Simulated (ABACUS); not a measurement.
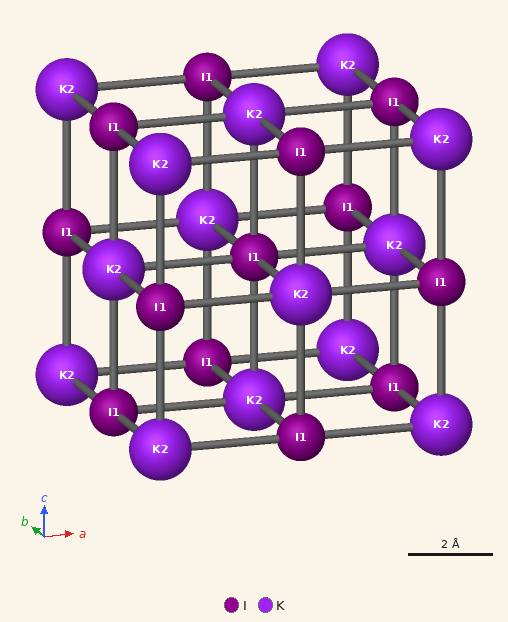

Figure 1. The input geometry (ball-and-stick view of the cell 4 times as large as that of the calculation, set on its symmetry axes, seen slightly off an axis; atoms are numbered from 1 in the order of the input). An atom can appear more than once, as a periodic image.

## Run report: KI, band-structure run (part 1 of 2)

KI (Fm-3m, 2 atoms in the cell), computed with Kohn-Sham DFT of a periodic cell, r2SCAN, SG15 ONCV 1.2 PBE, no spin polarisation (ABACUS 3.10.1).

The structure derives from an entry of the Crystallography Open Database. It belongs to a series of runs on one base structure; here: bands on the converged density.

Input
```
INPUT_PARAMETERS
suffix              KI
calculation         nscf
basis_type          pw
pseudo_dir          ./
symmetry            -1
dft_functional      MGGA_X_R2SCAN+MGGA_C_R2SCAN
ecutwfc             86.0
pseudo_rcut         7
nspin               1
nbands              23
ks_solver           dav
smearing_method     fd
smearing_sigma      0.00367493
scf_thr             1e-08
scf_nmax            100
mixing_type         broyden
mixing_beta         0.7
mixing_tau          1
init_chg            file
pw_diag_thr         1e-07
out_band            1
kpar                4
```

File STRU
```
ATOMIC_SPECIES
I 126.9045 I_ONCV_PBE-1.2.upf
K 39.0983 K_ONCV_PBE-1.2.upf

LATTICE_CONSTANT
9.4412575124

LATTICE_VECTORS
0.0000000000 0.7071067812 0.7071067812
0.7071067812 0.0000000000 0.7071067812
0.7071067812 0.7071067812 0.0000000000

ATOMIC_POSITIONS
Cartesian

I
0.0
1
0.7071067812 0.7071067812 0.7071067812 1 1 1

K
0.0
1
0.0000000000 0.0000000000 0.0000000000 1 1 1
```

File KPT
```
K_POINTS
12
Line
0.00000000 0.00000000 0.00000000 10 // G
0.50000000 0.00000000 0.50000000 10 // X
0.50000000 0.25000000 0.75000000 10 // W
0.37500000 0.37500000 0.75000000 10 // K
0.00000000 0.00000000 0.00000000 10 // G
0.50000000 0.50000000 0.50000000 10 // L
0.62500000 0.25000000 0.62500000 10 // U
0.50000000 0.25000000 0.75000000 10 // W
0.50000000 0.50000000 0.50000000 10 // L
0.37500000 0.37500000 0.75000000 1 // K
0.62500000 0.25000000 0.62500000 10 // U
0.50000000 0.00000000 0.50000000 1 // X
```

Hardware: 4 threads of Intel Xeon (Granite Rapids), 32 GiB of memory available, shared host.

Launched with:
```bash
OMP_NUM_THREADS=1 mpirun -np 4 abacus > log
```

Log
```
ABACUS v3.10.1

               Atomic-orbital Based Ab-initio Computation at UStc

 ------------------------------------------------------------------------------------

 READING GENERAL INFORMATION
                           global_out_dir = OUT.KI/
                           global_in_card = INPUT
                               pseudo_dir = ./
                              orbital_dir =
                                    DSIZE = 4
                                    GSIZE = 1

 READING UNITCELL INFORMATION
                                    ntype = 2
                  lattice constant (Bohr) = 9.44126
              lattice constant (Angstrom) = 4.9961

 READING ATOM TYPE 1
                               atom label = I
                      L=0, number of zeta = 1
                      L=1, number of zeta = 1
                      L=2, number of zeta = 1
             number of atom for this type = 1

 READING ATOM TYPE 2
                               atom label = K
                      L=0, number of zeta = 1
                      L=1, number of zeta = 1
                      L=2, number of zeta = 1
             number of atom for this type = 1

                        TOTAL ATOM NUMBER = 2
CARTESIAN COORDINATES ( UNIT =       9.441257512400 Bohr ).
    atom                   x                   y                   z     mag                  vx                  vy                  vz
tauc_I1            0.7071067812        0.7071067812        0.7071067812  0.0000        0.0000000000        0.0000000000        0.0000000000
tauc_K1            0.0000000000        0.0000000000        0.0000000000  0.0000        0.0000000000        0.0000000000        0.0000000000

                          Volume (Bohr^3) = 595.079
                             Volume (A^3) = 88.1815

 Lattice vectors: (Cartesian coordinate: in unit of a_0)
                   +0           +0.707107           +0.707107
            +0.707107                  +0           +0.707107
            +0.707107           +0.707107                  +0
 Reciprocal vectors: (Cartesian coordinate: in unit of 2 pi/a_0)
            -0.707107           +0.707107           +0.707107
            +0.707107           -0.707107           +0.707107
            +0.707107           +0.707107           -0.707107
 The esolver type has been set to : ksdft_pw

                PAO radial cut off (Bohr) = 7

 Read in pseudopotential file is I_ONCV_PBE-1.2.upf
                     pseudopotential type = NC
          exchange-correlation functional = PBE
                 nonlocal core correction = 0
                        valence electrons = 17
                                     lmax = 2
                           number of zeta = 0
                     number of projectors = 6
                           L of projector = 0
                           L of projector = 0
                           L of projector = 1
                           L of projector = 1
                           L of projector = 2
                           L of projector = 2
 XC functional updated to : MGGA_X_R2SCAN+MGGA_C_R2SCAN
          exchange-correlation functional = MGGA_X_R2SCAN+MGGA_C_R2SCAN
                PAO radial cut off (Bohr) = 7

 Read in pseudopotential file is K_ONCV_PBE-1.2.upf
                     pseudopotential type = NC
          exchange-correlation functional = PBE
                 nonlocal core correction = 0
                        valence electrons = 9
                                     lmax = 2
                           number of zeta = 0
                     number of projectors = 6
                           L of projector = 0
                           L of projector = 0
                           L of projector = 1
                           L of projector = 1
                           L of projector = 2
                           L of projector = 2
 XC functional updated to : MGGA_X_R2SCAN+MGGA_C_R2SCAN
          exchange-correlation functional = MGGA_X_R2SCAN+MGGA_C_R2SCAN
     initial pseudo atomic orbital number = 0

 SETUP THE ELECTRONS NUMBER
             electron number of element I = 17
       total electron number of element I = 17
             electron number of element K = 9
       total electron number of element K = 9
            AUTOSET number of electrons:  = 26
                           occupied bands = 13
                                   NBANDS = 23
                                   NLOCAL = 18

%%%%%%%%%%%%%%%%%%%%%%%%%%%%%%%%%%%%%%%%%%%%%%%%%%%%%%%%%%%%%%%%%%%%%%%%%%%%%%%%%%%%%%%%%%%%%%%%%%%%%%%%%%
 Warning: the number of valence electrons in pseudopotential > 7 for I: [Kr] 4d10 5s2 5p5
 Warning: the number of valence electrons in pseudopotential > 1 for K: [Ar] 4s1
 Pseudopotentials with additional electrons can yield (more) accurate outcomes, but may be less efficient.
 If you're confident that your chosen pseudopotential is appropriate, you can safely ignore this warning.
%%%%%%%%%%%%%%%%%%%%%%%%%%%%%%%%%%%%%%%%%%%%%%%%%%%%%%%%%%%%%%%%%%%%%%%%%%%%%%%%%%%%%%%%%%%%%%%%%%%%%%%%%%

 SETUP THE PLANE WAVE BASIS
 energy cutoff for charge/potential (unit:Ry) = 344
            fft grid for charge/potential = [ 60, 60, 60 ]
                        fft grid division = [ 1, 1, 1 ]
        big fft grid for charge/potential = [ 60, 60, 60 ]
                                     nbxx = 216000
                                     nrxx = 216000

 SETUP PLANE WAVES FOR CHARGE/POTENTIAL
                    number of plane waves = 64071
                         number of sticks = 2107

 PARALLEL PW FOR CHARGE/POTENTIAL
     PROC   COLUMNS(POT)             PW
        1           2107          64071
 --------------- sum -------------------
        1           2107          64071
                            number of |g| = 520
                                  max |g| = 776
                                  min |g| = 0

----------- Double Check Mixing Parameters Begin ------------
mixing_type: broyden
mixing_beta: 0.7
mixing_gg0: 1
mixing_gg0_min: 0.1
mixing_ndim: 8
----------- Double Check Mixing Parameters End ------------

 SETUP K-POINTS
                                    nspin = 1
                                   nkstot = 102
K-POINTS DIRECT COORDINATES
 KPOINTS    DIRECT_X    DIRECT_Y    DIRECT_Z  WEIGHT
       1  0.00000000  0.00000000  0.00000000  1.0000
       2  0.05000000  0.00000000  0.05000000  1.0000
       3  0.10000000  0.00000000  0.10000000  1.0000
       4  0.15000000  0.00000000  0.15000000  1.0000
       5  0.20000000  0.00000000  0.20000000  1.0000
       6  0.25000000  0.00000000  0.25000000  1.0000
       7  0.30000000  0.00000000  0.30000000  1.0000
       8  0.35000000  0.00000000  0.35000000  1.0000
       9  0.40000000  0.00000000  0.40000000  1.0000
      10  0.45000000  0.00000000  0.45000000  1.0000
      11  0.50000000  0.00000000  0.50000000  1.0000
      12  0.50000000  0.02500000  0.52500000  1.0000
      13  0.50000000  0.05000000  0.55000000  1.0000
      14  0.50000000  0.07500000  0.57500000  1.0000
      15  0.50000000  0.10000000  0.60000000  1.0000
      16  0.50000000  0.12500000  0.62500000  1.0000
      17  0.50000000  0.15000000  0.65000000  1.0000
      18  0.50000000  0.17500000  0.67500000  1.0000
      19  0.50000000  0.20000000  0.70000000  1.0000
      20  0.50000000  0.22500000  0.72500000  1.0000
      21  0.50000000  0.25000000  0.75000000  1.0000
      22  0.48750000  0.26250000  0.75000000  1.0000
      23  0.47500000  0.27500000  0.75000000  1.0000
      24  0.46250000  0.28750000  0.75000000  1.0000
      25  0.45000000  0.30000000  0.75000000  1.0000
      26  0.43750000  0.31250000  0.75000000  1.0000
      27  0.42500000  0.32500000  0.75000000  1.0000
      28  0.41250000  0.33750000  0.75000000  1.0000
      29  0.40000000  0.35000000  0.75000000  1.0000
      30  0.38750000  0.36250000  0.75000000  1.0000
[... 72 further k points ...]

           k-point number in this process = 26
       minimum distributed K point number = 25

[... K-POINTS CARTESIAN COORDINATES: 26 rows ...]

[... K-POINTS DIRECT COORDINATES: 26 rows ...]

 SETUP PLANE WAVES FOR WAVE FUNCTIONS
     energy cutoff for wavefunc (unit:Ry) = 86
              fft grid for wave functions = [ 60, 60, 60 ]
                    number of plane waves = 9409
                         number of sticks = 583

 PARALLEL PW FOR WAVE FUNCTIONS
     PROC   COLUMNS(POT)             PW
        1            583           9409
 --------------- sum -------------------
        1            583           9409

 SETUP NONLOCAL PSEUDOPOTENTIALS IN PLANE WAVE BASIS
 I non-local projectors:
 projector 1 L=0
 projector 2 L=0
 projector 3 L=1
 projector 4 L=1
 projector 5 L=2
 projector 6 L=2
 K non-local projectors:
 projector 1 L=0
 projector 2 L=0
 projector 3 L=1
 projector 4 L=1
 projector 5 L=2
 projector 6 L=2
      TOTAL NUMBER OF NONLOCAL PROJECTORS = 36

 Init Non-Local PseudoPotential table :
 Init Non-Local-Pseudopotential done.

                                     npwx = 8044

 -------------------------------------------
 NONSELF-CONSISTENT
 -------------------------------------------
                                 init_chg = file
 try to read charge from file
 Read in the charge density: OUT.KI//KI-CHARGE-DENSITY.restart
 try to read kinetic energy density from file
 Read in the kinetic energy density: OUT.KI//KI-TAU-DENSITY.restart

 PW ALGORITHM --------------- ION=   1  ELEC=   1--------------------------------

 k(1/102) Iter steps (avg)=21 threshold=1e-07
 k(2/102) Iter steps (avg)=21 threshold=1e-07
 k(3/102) Iter steps (avg)=19 threshold=1e-07
 k(4/102) Iter steps (avg)=17 threshold=1e-07
```
